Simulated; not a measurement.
# Geometry relaxation, with input and output: Si2HF2 (charge −1)

System: Si2HF2, charge −1.
Method: RKS PBE0-D4/def2-TZVPD.

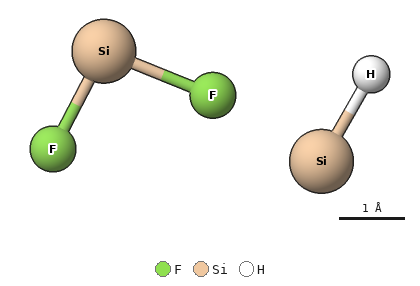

The starting structure (ball-and-stick view, seen at a tilt). Bond lengths as drawn: F–Si 1.72 to 1.83 Å and H–Si 1.57 Å.

### Input file
```yaml
crystal:
  periodic: [false, false, false]
  atoms:
    - {symbol: F, position_ang: [-0.238983, -1.492124, 2.202899]}
    - {symbol: Si, position_ang: [-0.101762, 0.201338, 1.914173]}
    - {symbol: Si, position_ang: [0.080997, -0.419820, -1.829659]}
    - {symbol: F, position_ang: [-0.001868, 0.054618, 0.091895]}
    - {symbol: H, position_ang: [0.208609, 1.108392, -2.153262]}
basis:
  gaussian: {orbitals: def2-TZVPD}
total_charge: -1
hamiltonian: {xc: pbe0, dispersion: d4}
relax: {f_tol: 0.005, max_steps: 200}
```

Command:
```bash
dft run in.yaml --threads 2 --pin off --events-out ev --progress --plain --max-ram 4352MiB
```

### Log
```
Functional definition: PBE0
  name "PBE0"
  cite "Adamo & Barone, J. Chem. Phys. 110, 6158 (1999) doi:10.1063/1.478522"
  cite "Perdew, Burke & Ernzerhof, Phys. Rev. Lett. 77, 3865 (1996) doi:10.1103/PhysRevLett.77.3865"
  parent pbe
  parameter a = 0.25
  parameter kappa = 0.804
  parameter beta = 0.06672455060314922
  exchange = (1 - a)*pbe_x(kappa = kappa, mu = beta*pi^2/3) + a*exact_x
  correlation = pbe_c(beta = beta)
1037 factors; their error is unknown
mean field evaluation 1: about -21190.0071 eV, gradient 3.7e1 eV
mean field evaluation 2: about -21122.7027 eV, gradient 1.0e2 eV
mean field evaluation 4: about -21188.7785 eV, gradient 3.1e1 eV
mean field evaluation 8: about -21196.0520 eV, gradient 1.0e0 eV
mean field evaluation 16: about -21196.0871 eV, gradient 2.2e-3 eV
mean field -21196.08705436 eV, -778.9418320238 hartree, gradient 1.3e-5 eV, S^2 0.000000; 0 other end points of the search recorded, 0 dependent functions left out
the calculation of the forces begins
reference -21196.08708756 eV, -778.9418332440 hartree; 24, 24 occupied and 151, 151 virtual orbitals, 1037 factors
relax step   1: F+E_penalty+E_count = -21196.19183846 eV  Δ(F+E_penalty+E_count) = +0.000e0 eV  max|allowed force component| = 1.495e0 eV/Å  Δτ_max = 0.0000 Å  (34 SCF iters, accepted)
these checks for a lower state are left out or cut short: starts, cluster_reference, orbital_swaps, neighbouring_geometries, increment
1037 factors; their error is unknown
mean field -21196.14584403 eV, -778.9439925046 hartree, gradient 2.0e-5 eV, S^2 0.000000; 0 other end points of the search recorded, 0 dependent functions left out
the calculation of the forces begins
reference -21196.14587728 eV, -778.9439937264 hartree; 24, 24 occupied and 151, 151 virtual orbitals, 1037 factors
relax step   2: F+E_penalty+E_count = -21196.25161312 eV  Δ(F+E_penalty+E_count) = -5.977e-2 eV  max|allowed force component| = 1.091e0 eV/Å  Δτ_max = 0.0383 Å  (35 SCF iters, accepted)
these checks for a lower state are left out or cut short: starts, cluster_reference, orbital_swaps, neighbouring_geometries, increment
1037 factors; their error is unknown
mean field evaluation 32: about -21196.1987 eV, gradient 4.9e-4 eV
mean field -21196.19868782 eV, -778.9459344778 hartree, gradient 8.2e-6 eV, S^2 0.000000; 0 other end points of the search recorded, 0 dependent functions left out
the calculation of the forces begins
reference -21196.19872106 eV, -778.9459356995 hartree; 24, 24 occupied and 151, 151 virtual orbitals, 1037 factors
relax step   3: F+E_penalty+E_count = -21196.30666687 eV  Δ(F+E_penalty+E_count) = -5.505e-2 eV  max|allowed force component| = 3.026e-1 eV/Å  Δτ_max = 0.0688 Å  (36 SCF iters, accepted)
these checks for a lower state are left out or cut short: starts, cluster_reference, orbital_swaps, neighbouring_geometries, increment
1037 factors; their error is unknown
mean field -21196.20929797 eV, -778.9463243936 hartree, gradient 1.4e-5 eV, S^2 0.000000; 0 other end points of the search recorded, 0 dependent functions left out
the calculation of the forces begins
reference -21196.20933129 eV, -778.9463256181 hartree; 24, 24 occupied and 151, 151 virtual orbitals, 1037 factors
relax step   4: F+E_penalty+E_count = -21196.31599678 eV  Δ(F+E_penalty+E_count) = -9.330e-3 eV  max|allowed force component| = 2.079e-1 eV/Å  Δτ_max = 0.0771 Å  (36 SCF iters, accepted)
these checks for a lower state are left out or cut short: starts, cluster_reference, orbital_swaps, neighbouring_geometries, increment
1037 factors; their error is unknown
mean field -21196.21073320 eV, -778.9463771376 hartree, gradient 1.7e-5 eV, S^2 0.000000; 0 other end points of the search recorded, 0 dependent functions left out
the calculation of the forces begins
reference -21196.21076651 eV, -778.9463783617 hartree; 24, 24 occupied and 151, 151 virtual orbitals, 1037 factors
relax step   5: F+E_penalty+E_count = -21196.31760703 eV  Δ(F+E_penalty+E_count) = -1.610e-3 eV  max|allowed force component| = 6.055e-2 eV/Å  Δτ_max = 0.0212 Å  (35 SCF iters, accepted)
these checks for a lower state are left out or cut short: starts, cluster_reference, orbital_swaps, neighbouring_geometries, increment
1037 factors; their error is unknown
mean field -21196.21102624 eV, -778.9463879063 hartree, gradient 1.8e-5 eV, S^2 0.000000; 0 other end points of the search recorded, 0 dependent functions left out
the calculation of the forces begins
reference -21196.21105956 eV, -778.9463891311 hartree; 24, 24 occupied and 151, 151 virtual orbitals, 1037 factors
relax step   6: F+E_penalty+E_count = -21196.31790143 eV  Δ(F+E_penalty+E_count) = -2.944e-4 eV  max|allowed force component| = 2.274e-2 eV/Å  Δτ_max = 0.0171 Å  (35 SCF iters, accepted)
these checks for a lower state are left out or cut short: starts, cluster_reference, orbital_swaps, neighbouring_geometries, increment
1037 factors; their error is unknown
mean field -21196.21094249 eV, -778.9463848285 hartree, gradient 2.7e-5 eV, S^2 0.000000; 0 other end points of the search recorded, 0 dependent functions left out
the calculation of the forces begins
reference -21196.21097580 eV, -778.9463860529 hartree; 24, 24 occupied and 151, 151 virtual orbitals, 1037 factors
relax step   7: F+E_penalty+E_count = -21196.31791902 eV  Δ(F+E_penalty+E_count) = -1.760e-5 eV  max|allowed force component| = 1.729e-2 eV/Å  Δτ_max = 0.0098 Å  (35 SCF iters, accepted)
these checks for a lower state are left out or cut short: starts, cluster_reference, orbital_swaps, neighbouring_geometries, increment
1037 factors; their error is unknown
mean field evaluation 64: about -21196.1818 eV, gradient 3.1e-1 eV
mean field -21196.21097908 eV, -778.9463861733 hartree, gradient 1.5e-5 eV, S^2 0.000000; 0 other end points of the search recorded, 0 dependent functions left out
the calculation of the forces begins
reference -21196.21101240 eV, -778.9463873980 hartree; 24, 24 occupied and 151, 151 virtual orbitals, 1037 factors
relax step   8: F+E_penalty+E_count = -21196.31792759 eV  Δ(F+E_penalty+E_count) = -8.571e-6 eV  max|allowed force component| = 1.481e-2 eV/Å  Δτ_max = 0.0035 Å  (37 SCF iters, accepted)
these checks for a lower state are left out or cut short: starts, cluster_reference, orbital_swaps, neighbouring_geometries, increment
1037 factors; their error is unknown
mean field -21196.21099546 eV, -778.9463867754 hartree, gradient 8.1e-5 eV, S^2 0.000000; 0 other end points of the search recorded, 0 dependent functions left out
the calculation of the forces begins
reference -21196.21102879 eV, -778.9463880001 hartree; 24, 24 occupied and 151, 151 virtual orbitals, 1037 factors
relax step   9: F+E_penalty+E_count = -21196.31793576 eV  Δ(F+E_penalty+E_count) = -8.166e-6 eV  max|allowed force component| = 1.729e-4 eV/Å  Δτ_max = 0.0012 Å  (26 SCF iters, accepted)
```

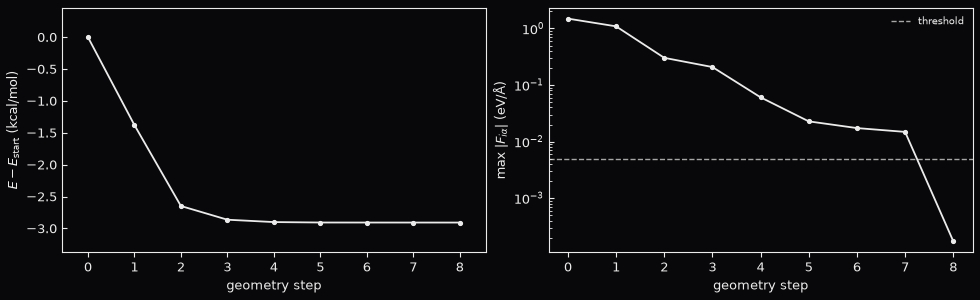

Progress of the relaxation, step by step (the first geometry is step 0 here and step 1 in the log).

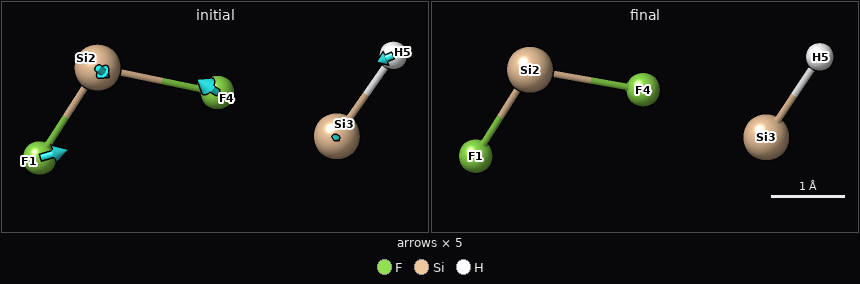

Before (left) and after (right) the relaxation, at one scale (ball-and-stick view, seen at a tilt). The teal arrows give the displacements, magnified 5 times. The energy falls by 2.91 kcal/mol in 8 geometry steps. Largest force component: 1.5 eV/Å at the start, 0.00017 eV/Å at the end. The atom that moves furthest after the best rigid fit is F1 (0.088 Å). By element the largest moves are F 0.088 Å, Si 0.056 Å, H 0.054 Å. Among the contacts that change: Si2–F4 1.831 → 1.703 Å, F1–Si2 1.723 → 1.644 Å, Si3–H5 1.567 → 1.544 Å. (Atoms are counted from 1 in the order of the input.)

```
1037 factors; their error is unknown
mean field -21196.21099546 eV, -778.9463867754 hartree, gradient 8.1e-5 eV, S^2 0.000000; 1 other end points of the search recorded, 0 dependent functions left out
the calculation of the forces begins
reference -21196.21102879 eV, -778.9463880001 hartree; 24, 24 occupied and 151, 151 virtual orbitals, 1037 factors
Total energy: -21196.31796908 eV, -778.9503179835 hartree
Atom 0 at    -0.231265    -1.447113     2.128148 Å, force    -0.000043    -0.000172     0.000102 eV/Å
Atom 1 at    -0.101172     0.170492     1.867321 Å, force     0.000119     0.000059     0.000099 eV/Å
Atom 2 at     0.079487    -0.438323    -1.827292 Å, force     0.000084    -0.000011    -0.000073 eV/Å
Atom 3 at    -0.003740     0.092814     0.169244 Å, force    -0.000170     0.000097     0.000044 eV/Å
Atom 4 at     0.203683     1.074535    -2.111374 Å, force     0.000010     0.000027    -0.000173 eV/Å
Dipole moment:    -0.045437     0.042392     0.799597 e Å
```

### Trajectory as extended XYZ (Å, eV, eV/Å), 9 frames, from step=1 to step=9
```
5
Properties=species:S:1:pos:R:3:forces:R:3 step=1 energy=-21196.19184
F    -0.2390   -1.4921    2.2029    0.1186   1.4421  -0.2741
Si   -0.1018    0.2013    1.9142   -0.0650  -1.4950  -0.6742
Si    0.0810   -0.4198   -1.8297    0.0088   0.3459   0.2576
F    -0.0019    0.0546    0.0919   -0.0385  -0.0160   0.6201
H     0.2086    1.1084   -2.1533   -0.0239  -0.2770   0.0706
5
Properties=species:S:1:pos:R:3:forces:R:3 step=2 energy=-21196.25161
F    -0.2356   -1.4724    2.1702    0.0841   1.0365  -0.1793
Si   -0.1009    0.1975    1.8946   -0.0439  -1.0915  -0.5504
Si    0.0798   -0.4200   -1.8102   -0.0012   0.1221   0.1614
F    -0.0021    0.0540    0.0960   -0.0323   0.0147   0.5516
H     0.2058    1.0933   -2.1246   -0.0068  -0.0818   0.0167
5
Properties=species:S:1:pos:R:3:forces:R:3 step=3 energy=-21196.30667
F    -0.2293   -1.4285    2.1176   -0.0260  -0.3026   0.0755
Si   -0.0994    0.1778    1.8479    0.0214   0.2747  -0.0326
Si    0.0773   -0.4237   -1.7734    0.0024  -0.1238  -0.1839
F    -0.0042    0.0474    0.1228   -0.0008   0.0973   0.1274
H     0.2026    1.0793   -2.0888    0.0030   0.0544   0.0135
5
Properties=species:S:1:pos:R:3:forces:R:3 step=4 energy=-21196.31600
F    -0.2316   -1.4437    2.1374    0.0131   0.1777  -0.0086
Si   -0.1003    0.1795    1.8634   -0.0097  -0.2079  -0.0796
Si    0.0805   -0.4419   -1.8482    0.0010   0.0640   0.0600
F    -0.0043    0.0790    0.1638   -0.0050  -0.0065   0.0719
H     0.2027    1.0795   -2.0902    0.0007  -0.0273  -0.0437
5
Properties=species:S:1:pos:R:3:forces:R:3 step=5 energy=-21196.31761
F    -0.2315   -1.4419    2.1373    0.0025   0.0413   0.0074
Si   -0.1004    0.1756    1.8614   -0.0029  -0.0606  -0.0225
Si    0.0800   -0.4336   -1.8287    0.0003  -0.0025  -0.0079
F    -0.0048    0.0708    0.1598    0.0007   0.0260   0.0199
H     0.2037    1.0814   -2.1037   -0.0005  -0.0044   0.0031
5
Properties=species:S:1:pos:R:3:forces:R:3 step=6 energy=-21196.31790
F    -0.2316   -1.4461    2.1343    0.0020   0.0227  -0.0076
Si   -0.1010    0.1712    1.8650   -0.0021  -0.0201   0.0141
Si    0.0798   -0.4360   -1.8298   -0.0001  -0.0075  -0.0048
F    -0.0040    0.0861    0.1674    0.0001   0.0018  -0.0052
H     0.2038    1.0773   -2.1109    0.0000   0.0030   0.0034
5
Properties=species:S:1:pos:R:3:forces:R:3 step=7 energy=-21196.31792
F    -0.2312   -1.4482    2.1249    0.0007   0.0129   0.0035
Si   -0.1012    0.1707    1.8688   -0.0012  -0.0173   0.0012
Si    0.0794   -0.4387   -1.8248    0.0000  -0.0026  -0.0019
F    -0.0036    0.0954    0.1707    0.0007   0.0062  -0.0065
H     0.2036    1.0733   -2.1136   -0.0002   0.0008   0.0037
5
Properties=species:S:1:pos:R:3:forces:R:3 step=8 energy=-21196.31793
F    -0.2313   -1.4467    2.1280   -0.0010  -0.0139   0.0009
Si   -0.1010    0.1703    1.8670    0.0011   0.0148  -0.0052
Si    0.0796   -0.4386   -1.8271   -0.0001   0.0020   0.0007
F    -0.0039    0.0929    0.1684   -0.0002  -0.0024   0.0064
H     0.2036    1.0744   -2.1102    0.0001  -0.0005  -0.0028
5
Properties=species:S:1:pos:R:3:forces:R:3 step=9 energy=-21196.31794
F    -0.2313   -1.4471    2.1281    0.0000  -0.0002   0.0001
Si   -0.1012    0.1705    1.8673    0.0001   0.0001   0.0001
Si    0.0795   -0.4383   -1.8273    0.0001   0.0000  -0.0001
F    -0.0037    0.0928    0.1692   -0.0002   0.0001   0.0000
H     0.2037    1.0745   -2.1114    0.0000   0.0000  -0.0002
```

### Results in brief

| quantity | value |
| --- | --- |
| outcome | converged |
| total energy | −21196.3180 eV |
| mean-field energy | −21196.2110 eV |
| dispersion energy | −0.1069 eV |
| SCF solution under orbital rotations | stable |
| largest force (length of the vector) at the end | under 0.001 eV/Å |
| hardware | 2 threads of Arm Neoverse V2, 23 GiB of memory available, shared host |
| wall time | 28 s (CPU time 54 s) |
| peak memory | 0.38 GiB |
